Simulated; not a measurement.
# Run report: Si17H3Cl4, single-point calculation

Si17H3Cl4 (slab, 24 atoms in the cell), computed with DFT PBE+D3(BJ), scalar-relativistic, plane waves, PAW, no spin polarisation.

The structure derives from an entry of the Crystallography Open Database. It belongs to a series of runs on one base structure; here: the whole at its places in the relaxed adsorbed structure.

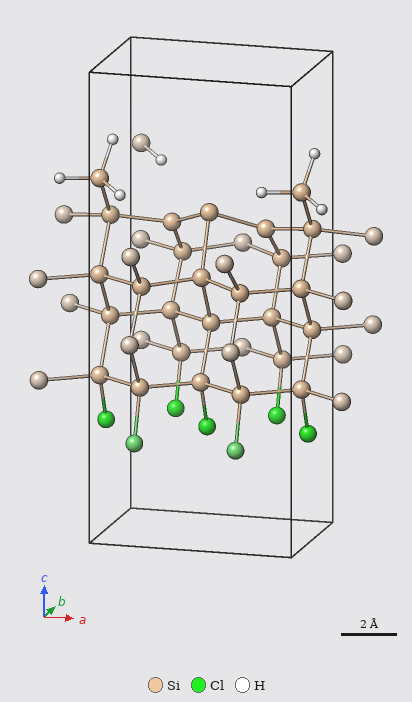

*The structure (ball-and-stick view of the cell of the calculation, with the vacuum cut short, seen slightly off an axis; neighbours outside the cell are drawn fainter).*

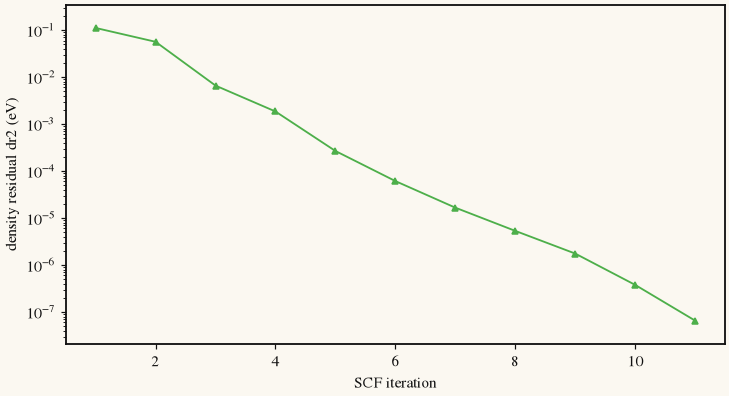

*Convergence of the self-consistent field: density residual dr2 against the SCF iteration.*

The residual falls at every step.

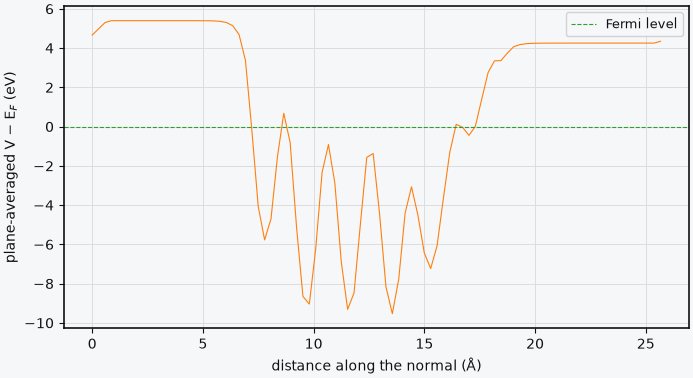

*Plane average of the electrostatic potential energy of an electron across the cell, from the Fermi level.*

The vacuum level lies 4.25 eV above the Fermi level on the upper side and 5.40 eV on the lower.

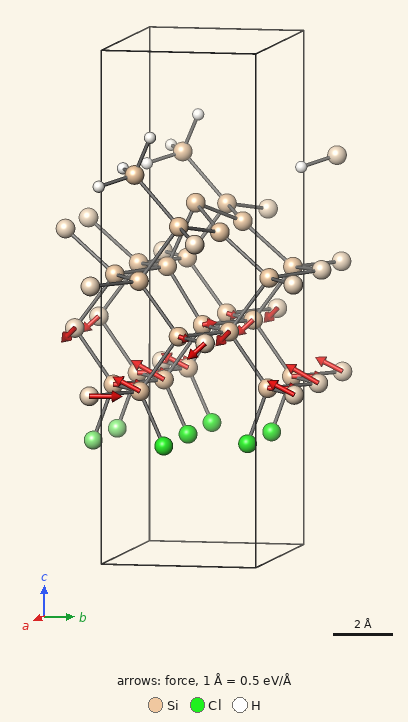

*Forces on the atoms as red arrows (ball-and-stick view of the cell of the calculation, with the vacuum cut short, seen slightly off an axis; neighbours outside the cell are drawn fainter); the smallest are left out.*

The largest act on Si3 (0.67 eV/Å); Si1 (0.59 eV/Å); Si2 (0.58 eV/Å); Si4 (0.54 eV/Å), among others. Atoms are counted from 1 in the order of the input and aren't labelled in the picture. The geometry is not a stationary point of this energy.

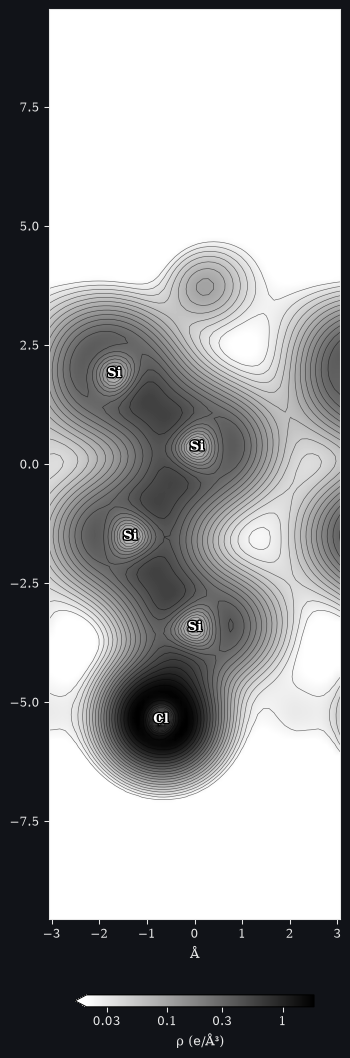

*Valence pseudo-density on the (100) plane of the calculation cell, a cut from vacuum to vacuum.*

Si–Cl (2.06 Å): ρ is about 0.89 e/Å³ halfway. Si–Si (2.32 Å): ρ is about 0.58 e/Å³ halfway, a local maximum along the line. Si–Si (2.35 Å): ρ at the midpoint is about 0.58 e/Å³, a local maximum along the line. The density dies away to nearly zero in the vacuum. In a PAW calculation such maps are meaningful between the atoms, not at the nuclei.

The input and output of the run follow.

## The input
```yaml
crystal:
  lattice:
    - [7.6671877233, 0.0, 0.0]
    - [0.0, 5.4215204318, 0.0]
    - [0.0, 0.0, 25.9538229632]
  atoms:
    - { symbol: Si, position: [0.25, 0.0, 0.3735026694] }
    - { symbol: Si, position: [0.75, 0.0, 0.3735026694] }
    - { symbol: Si, position: [0.5, 0.25, 0.3735026694] }
    - { symbol: Si, position: [0.0, 0.25, 0.3735026694] }
    - { symbol: Si, position: [0.5, 0.5, 0.4473567961] }
    - { symbol: Si, position: [0.0, 0.5, 0.4473567961] }
    - { symbol: Si, position: [0.75, 0.75, 0.4473567961] }
    - { symbol: Si, position: [0.25, 0.75, 0.4473567961] }
    - { symbol: Si, position: [0.7442071806, 0.0075255398, 0.5198859969] }
    - { symbol: Si, position: [0.2552137249, 0.0085796423, 0.5195821602] }
    - { symbol: Si, position: [-0.0005420201, 0.2434153048, 0.5198961957] }
    - { symbol: Si, position: [0.4997933288, 0.2703339361, 0.5242055538] }
    - { symbol: Si, position: [0.0013445126, 0.5023293312, 0.5934033006] }
    - { symbol: Si, position: [0.5002898134, 0.4555220457, 0.6095866304] }
    - { symbol: Si, position: [0.2680874579, 0.6882040103, 0.5789469762] }
    - { symbol: Si, position: [0.733760284, 0.6846565952, 0.5787784414] }
    - { symbol: Cl, position: [0.2494112945, 0.8690951933, 0.2990197094] }
    - { symbol: Cl, position: [0.7505047854, 0.8693206247, 0.298983521] }
    - { symbol: Cl, position: [0.4999314244, 0.4053954503, 0.3015995891] }
    - { symbol: Cl, position: [-1.88381e-05, 0.4043484582, 0.3014426181] }
    - { symbol: Si, position: [0.0068315668, 0.216832752, 0.6610797338] }
    - { symbol: H, position: [-0.1655637542, 0.0875920532, 0.6639715216] }
    - { symbol: H, position: [0.1452521273, 0.028296394, 0.6488108473] }
    - { symbol: H, position: [0.0473934299, 0.3300290812, 0.712287211] }
basis:
  ecutwfc: 420
kpoints:
  mp_grid: { grid: [2, 3, 1] }
hamiltonian:
  xc: pbe
  dispersion: d3bj
scf:
  occupations: { method: gaussian, width: 0.05 }
output:
  forces: true
  eigenvalues: true
  write_density: true
  volumetric_format: npy
efield:
  axis: 3
  dipole_correction: true
  ramp_width: 0.04
```

Launched with:
```bash
dft run input.yaml --threads 4 --pin off --max-ram 10240MiB --backend cpu --events-out ev --progress --plain --runs-dir out
```

## Log
```
Engine: dft, x86_64-unknown-linux-gnu
Pseudopotentials: kind: paw
Pseudopotential: Si, paw, valence charge 4, recommended cutoff 420 eV (normal), Si.paw
Pseudopotential: Cl, paw, valence charge 7, recommended cutoff 420 eV (normal), Cl.paw
Pseudopotential: H, paw, valence charge 1, recommended cutoff 420 eV (normal), H.paw
Functional definition: PBE
  parameter kappa = 0.804
  parameter beta = 0.06672455060314922
  exchange = pbe_x(kappa = kappa, mu = beta*pi^2/3)
  correlation = pbe_c(beta = beta)
Crystal: 24 atoms, lattice volume = 1078.844 Å³
Basis set: ecut = 420 eV, 21045 PW (Γ), exchange–correlation on 108×80×360 points (8 copies of the dense FFT grid, shifted against one another)
Bands: 74, of which v1, the nominal top of the filled ones, is band 50 counted from 1 (49 counted from 0)
Symmetry: 1 space group operations
Space group: P1 (ITA 1), of the structure as read, at distance tolerance 1.0e-4 Å
k-points: 4 of 6 (time reversal used)
Non-local potential: Si, projectors of the file, l = 0: 2, l = 1: 2, l = 2: 2
Non-local potential: Cl, projectors of the file, l = 0: 2, l = 1: 2, l = 2: 2
Non-local potential: H, projectors of the file, l = 0: 2, l = 1: 1
PAW form: soft (Blöchl's): semilocal exchange-correlation on the pseudo side does not see the compensation charge
PAW one-centre angular grid: Si, 110 points (default); XC on 64 Gauss nodes
PAW one-centre angular grid: Cl, 110 points (default); XC on 64 Gauss nodes
PAW one-centre angular grid: H, 110 points (default); XC on 64 Gauss nodes
Initial density: superposition of atomic densities (neutral atoms: chi_scale 0, normalization atom), corrected by the library's trained network
Initial wavefunctions: pseudopotential atomic-orbital guess
Functional: x = pbe(κ = 0.804, μ = 0.2195149727645171), c = pbe(β = 0.06672455060314922)
SCF iter   1: F=—  HF=-15180.625655 eV  |F-HF|=—  |Δ(HF+E_count)|=         —  Δρ=2.21e-3  dr2=1.11e-1  ethr=1.77e-3  p=0.225 e·Å  D=3.78e-2 V/Å  ΔV_dip=-0.98 eV  dr2_dipole=4.26e-3  V_vac-E_F(+/−)=4.30/5.28 eV  ⟨swp⟩=8.2  Hψ=1664  notcnv=0  defer=28
efield: sawtooth ramp at fractional position 0.9856 (placed from the atoms, in the widest stretch of the axis that holds none; the zero of the levels goes with the place), width 0.0400; the density the first Hamiltonian is built on has a dipole p = 0.225 e·Å; the dipole correction subtracts the counter field D = 3.78e-2 V/Å, which shifts the + side's vacuum level by -0.98 eV against the − side's; the planar-averaged density in the ramp window peaks in size at 1.7e-5 e/Å³
preconditioner: auto → LDOS  [insulator: Δε(μ)=0.059 eV  Ē_g=8.794 eV  σ=0.050 eV  W_gap=0.58  n_scr=112 (ndim 8)  ℏωp=11.2 eV  f_vac=0.528  D(μ)=7.34/eV (n_scr^D=22)  ε∞_Penn≈2.6  β→1.0]
SCF iter   2: F=—  HF=-15180.612446 eV  |F-HF|=—  |Δ(HF+E_count)|=   1.32e-2  Δρ=1.22e-3  dr2=5.63e-2  ethr=1.13e-4  p=0.263 e·Å  D=4.40e-2 V/Å  ΔV_dip=-1.14 eV  dr2_dipole=5.02e-4  V_vac-E_F(+/−)=4.32/5.46 eV  ⟨swp⟩=3.0  Hψ=569  notcnv=0  defer=72
SCF iter   3: F=—  HF=-15180.602555 eV  |F-HF|=—  |Δ(HF+E_count)|=   9.89e-3  Δρ=4.17e-4  dr2=6.58e-3  ethr=5.69e-5  p=0.246 e·Å  D=4.12e-2 V/Å  ΔV_dip=-1.07 eV  dr2_dipole=4.17e-4  V_vac-E_F(+/−)=4.27/5.34 eV  ⟨swp⟩=2.5  Hψ=400  notcnv=0  defer=72
SCF iter   4: F=—  HF=-15180.601766 eV  |F-HF|=—  |Δ(HF+E_count)|=   7.89e-4  Δρ=2.02e-4  dr2=1.85e-3  ethr=6.65e-6  p=0.263 e·Å  D=4.42e-2 V/Å  ΔV_dip=-1.15 eV  dr2_dipole=2.48e-6  V_vac-E_F(+/−)=4.27/5.42 eV  ⟨swp⟩=2.0  Hψ=387  notcnv=0  defer=72
SCF iter   5: F=—  HF=-15180.601510 eV  |F-HF|=—  |Δ(HF+E_count)|=   2.56e-4  Δρ=8.22e-5  dr2=2.67e-4  ethr=1.87e-6  p=0.260 e·Å  D=4.35e-2 V/Å  ΔV_dip=-1.13 eV  dr2_dipole=3.88e-5  V_vac-E_F(+/−)=4.26/5.39 eV  ⟨swp⟩=2.0  Hψ=368  notcnv=0  defer=72
SCF iter   6: F=—  HF=-15180.601501 eV  |F-HF|=—  |Δ(HF+E_count)|=   8.79e-6  Δρ=4.32e-5  dr2=6.11e-5  ethr=2.70e-7  p=0.262 e·Å  D=4.39e-2 V/Å  ΔV_dip=-1.14 eV  dr2_dipole=8.89e-7  V_vac-E_F(+/−)=4.26/5.40 eV  ⟨swp⟩=2.2  Hψ=423  notcnv=0  defer=72
SCF iter   7: F=—  HF=-15180.601629 eV  |F-HF|=—  |Δ(HF+E_count)|=   1.28e-4  Δρ=2.33e-5  dr2=1.66e-5  ethr=6.17e-8  p=0.262 e·Å  D=4.40e-2 V/Å  ΔV_dip=-1.14 eV  dr2_dipole=1.51e-8  V_vac-E_F(+/−)=4.25/5.40 eV  ⟨swp⟩=2.0  Hψ=421  notcnv=0  defer=72
SCF iter   8: F=—  HF=-15180.601629 eV  |F-HF|=—  |Δ(HF+E_count)|=   9.65e-8  Δρ=1.24e-5  dr2=5.32e-6  ethr=1.68e-8  p=0.263 e·Å  D=4.41e-2 V/Å  ΔV_dip=-1.14 eV  dr2_dipole=7.81e-8  V_vac-E_F(+/−)=4.25/5.40 eV  ⟨swp⟩=2.0  Hψ=366  notcnv=0  defer=72
SCF iter   9: F=—  HF=-15180.601629 eV  |F-HF|=—  |Δ(HF+E_count)|=   1.92e-7  Δρ=6.30e-6  dr2=1.75e-6  ethr=5.37e-9  p=0.263 e·Å  D=4.41e-2 V/Å  ΔV_dip=-1.14 eV  dr2_dipole=1.79e-7  V_vac-E_F(+/−)=4.25/5.40 eV  ⟨swp⟩=2.5  Hψ=358  notcnv=0  defer=72
SCF iter  10: F=—  HF=-15180.601629 eV  |F-HF|=—  |Δ(HF+E_count)|=   1.32e-7  Δρ=3.25e-6  dr2=3.77e-7  ethr=1.76e-9  p=0.263 e·Å  D=4.41e-2 V/Å  ΔV_dip=-1.14 eV  dr2_dipole=1.76e-8  V_vac-E_F(+/−)=4.25/5.40 eV  ⟨swp⟩=3.0  Hψ=402  notcnv=0  defer=72
SCF iter  11: F=-15180.601629 eV  HF=-15180.601629 eV  |F-HF|=4.44e-8  |Δ(HF+E_count)|=   4.97e-8  Δρ=1.47e-6  dr2=6.54e-8  ethr=1.01e-10  p=0.263 e·Å  D=4.41e-2 V/Å  ΔV_dip=-1.14 eV  dr2_dipole=8.64e-9  V_vac-E_F(+/−)=4.25/5.40 eV  ⟨swp⟩=18.0  Hψ=2049  notcnv=0
SCF 1 converged in 11 iterations: F = -15180.601629 eV  dr2 = 6.54e-8
  greatest PAW one-centre occupation: 0.913 electrons in one spin orbital (limit 2), on the Cl atom at site 18 (counted from 0), in its partial waves of l = 0
SCF converged after 11 iterations
Free energy (F): -15180.601629 eV
Harris-Foulkes:  -15180.601629 eV  (|F-HF|=4.44e-8)
Internal energy: -15180.590733 eV  (E = F + TS)
E sigma→0 (E₀):  -15180.596181 eV
Entropy (-TS):   -0.010896 eV (-0.454 meV/atom)
Fermi energy:    -0.401624 eV
Dipole field:    D = 0.044011 V/Å  (p = 0.262394 e·Å, saw-weighted, corrected)
Work function:   Φ+ = 4.2533 eV   Φ− = 5.3956 eV
Levels:          The Fermi level and band energies are counted from a zero that moves with the ramp; work functions are not
--- Per-component energies (eV) ---
  E_band       = -618.509250
  E_kinetic    = 1372.981572
  E_local      = -32647.364234  (includes V_loc(G=0)·N_el)
  E_nonlocal   = 560.803875
  E_hartree    = 15716.456153
  E_xc         = -1391.639038
  E_vxc        = -1314.332171  (∫ρ·V_xc dr)
  E_paw        = -11355.105622  (= ΣΔE_a)
  E_vpaw       = -30.476749  (= ΣTr[D̂ρ^β])
  E_aug_tail   = -0.003230  (compensation charges beyond the density's cutoff)
  E_efield     = 0.005774  (sawtooth field / dipole correction)
  E_vefield    = 6.945311  (∫n·V_field dr)
  E_ewald      = 12568.602291
  E_disp       = -5.328273  (pairwise vdW)
  E_smearing   = -0.010896  (= −TS)
  E_closure    = 0.000000  (closes the sum)
  Σ components = -15180.601629   (vs F -15180.601629, Δ=0.00e0)
--- Forces (eV/Å), atoms counted from 1 ---
  atom   1  Si    -0.01777760     0.58481442     0.00711555
  atom   2  Si     0.01545889     0.57916924     0.00526790
  atom   3  Si     0.00267194    -0.58550718     0.31927607
  atom   4  Si    -0.00282866    -0.48503547     0.23900766
  atom   5  Si     0.01103194     0.26506482     0.05449938
  atom   6  Si    -0.00665470     0.22072074    -0.07090935
  atom   7  Si    -0.12263015    -0.26871252    -0.27246442
  atom   8  Si     0.12000518    -0.29363646    -0.27815857
  atom   9  Si    -0.00149059     0.00014528     0.01067800
  atom  10  Si     0.00068164    -0.00092896     0.01193923
  atom  11  Si     0.00099759     0.00053666    -0.00296502
  atom  12  Si    -0.00054308     0.00558866    -0.00879949
  atom  13  Si    -0.00339468     0.00154051     0.00895413
  atom  14  Si     0.00082626    -0.00540570    -0.00028468
  atom  15  Si    -0.00138379    -0.00096210    -0.00536941
  atom  16  Si     0.00097497     0.00006709    -0.00567898
  atom  17  Cl     0.00114778     0.00489793     0.00565540
  atom  18  Cl    -0.00117361     0.00397264     0.00535024
  atom  19  Cl     0.00028913    -0.00507133    -0.00376653
  atom  20  Cl    -0.00037397    -0.00816866    -0.00289736
  atom  21  Si     0.01762873    -0.01746790     0.02257646
  atom  22  H      0.00037287    -0.00081991    -0.00735725
  atom  23  H     -0.00534506    -0.00154364     0.00071621
  atom  24  H     -0.00848302     0.00670797    -0.03237067
  max |Σ_I F_I| component: 3.39e-5 eV/Å
--- Band table (eV) ---
  k-point 0: bands = ["-16.7456", "-16.2588", "-16.1867", "-15.8996", "-12.4195", "-11.2523", "-10.4045", "-10.3836", "-10.0235", "-9.4569", "-9.1095", "-8.9619", "-8.6973", "-8.1643", "-7.7088", "-7.6734", "-7.0073", "-6.5934", "-6.5687", "-5.8374", "-5.6031", "-5.2238", "-5.1846", "-5.1451", "-4.9864", "-4.9485", "-4.4838", "-4.3485", "-4.3393", "-4.2702", "-4.2346", "-4.0419", "-4.0343", "-4.0001", "-3.8402", "-3.6101", "-3.3140", "-3.1844", "-3.1187", "-2.7856", "-2.6737", "-2.4195", "-2.3837", "-2.2750", "-2.2690", "-2.1142", "-1.3391", "-1.2468", "-0.8662", "-0.6702", "-0.0873", "0.3216", "0.5327", "0.7588", "0.9535", "1.2360", "1.4467", "1.6355", "1.9806", "2.1358", "2.2016", "2.2574", "2.3473", "2.4895", "2.7198", "2.7376", "2.9459", "3.4555", "3.5343", "3.6625", "3.8082", "3.9997", "4.2604", "4.3746"]
  k-point 1: bands = ["-16.5587", "-16.2522", "-16.1803", "-16.1330", "-11.9549", "-10.9493", "-10.5259", "-10.2085", "-10.1522", "-9.9958", "-9.6228", "-8.9323", "-8.8981", "-7.8634", "-7.8466", "-7.5289", "-7.3362", "-7.3196", "-6.7650", "-6.2209", "-5.3577", "-5.3412", "-5.2513", "-5.1682", "-5.0445", "-4.9680", "-4.8516", "-4.7521", "-4.4964", "-4.0139", "-3.9537", "-3.8041", "-3.4497", "-3.4138", "-3.2382", "-3.2058", "-3.1486", "-2.9444", "-2.8804", "-2.8427", "-2.6876", "-2.5194", "-2.2697", "-2.2309", "-2.1284", "-1.9875", "-1.8145", "-1.3538", "-1.0387", "-0.4326", "-0.0772", "0.7447", "1.1018", "1.3433", "1.3694", "1.4849", "1.6089", "1.7456", "1.8877", "2.0033", "2.3751", "2.5474", "2.7855", "2.9891", "3.0227", "3.2387", "3.3650", "3.4154", "3.4958", "3.5644", "3.8631", "3.9408", "4.1160", "4.1771"]
  k-point 2: bands = ["-16.5837", "-16.5729", "-15.9742", "-15.9611", "-11.9262", "-11.8298", "-10.8465", "-10.6108", "-9.8207", "-9.1968", "-8.8629", "-8.6060", "-8.5542", "-8.1987", "-8.1736", "-7.4264", "-7.4036", "-6.0529", "-6.0273", "-5.5321", "-5.5021", "-5.1930", "-5.0743", "-5.0229", "-4.9948", "-4.8911", "-4.8562", "-4.6396", "-4.6117", "-4.4708", "-4.4020", "-3.9472", "-3.7658", "-3.7105", "-3.6982", "-3.5481", "-3.5277", "-3.3039", "-3.1875", "-3.1114", "-3.1031", "-3.0050", "-2.9242", "-2.6385", "-2.0915", "-2.0380", "-1.9908", "-1.8592", "-1.5801", "-0.3909", "0.0563", "0.8699", "0.9458", "1.1093", "1.2199", "1.8079", "1.8926", "2.1454", "2.2966", "2.4608", "2.5839", "2.7719", "3.0549", "3.2140", "3.2473", "3.2747", "3.3636", "3.4296", "3.5752", "3.7030", "3.8636", "4.0500", "4.1450", "4.3729"]
  k-point 3: bands = ["-16.4442", "-16.4311", "-16.1315", "-16.1210", "-11.4910", "-11.3816", "-10.5869", "-10.3008", "-10.1156", "-10.0723", "-9.6937", "-9.4861", "-9.2803", "-7.4486", "-7.3957", "-6.9499", "-6.9335", "-6.5327", "-6.4856", "-5.6479", "-5.6360", "-5.2952", "-5.2518", "-5.2060", "-5.1630", "-5.0585", "-5.0108", "-4.6137", "-4.6037", "-4.3053", "-4.2670", "-3.9938", "-3.9451", "-3.8279", "-3.8075", "-3.5224", "-3.4838", "-3.2346", "-2.9773", "-2.9017", "-2.6544", "-2.5688", "-2.5450", "-2.4410", "-2.2138", "-1.9578", "-1.8565", "-1.7374", "-1.3489", "-0.0726", "0.0934", "1.3184", "1.4013", "1.7134", "1.7889", "2.0165", "2.0448", "2.2031", "2.3452", "2.7004", "2.7818", "2.9873", "3.1174", "3.1701", "3.3007", "3.4073", "3.6720", "3.7405", "3.8823", "3.9868", "4.0531", "4.1668", "4.3311", "4.4132"]
```

## Key numbers

| quantity | value |
| --- | --- |
| outcome | converged |
| electrons treated | 99 |
| free energy | −15180.6016 eV |
| work function, top face | 4.25 eV |
| work function, bottom face | 5.40 eV |
| Fermi energy | −0.402 eV |
| gap on the k-point mesh | none (metallic) |
| work function (upper face) | 4.25 eV |
| largest force (length of the vector) | 0.667 eV/Å |
| hardware | 4 threads of Intel Xeon @ 2.70GHz, 189 GiB of memory available, shared host |
| wall time | 14 s (CPU time 42 s) |
| peak memory | 1.7 GiB |

## Notes

The cell holds an odd number of electrons but the run has no spin polarisation, so it comes out as a metal.
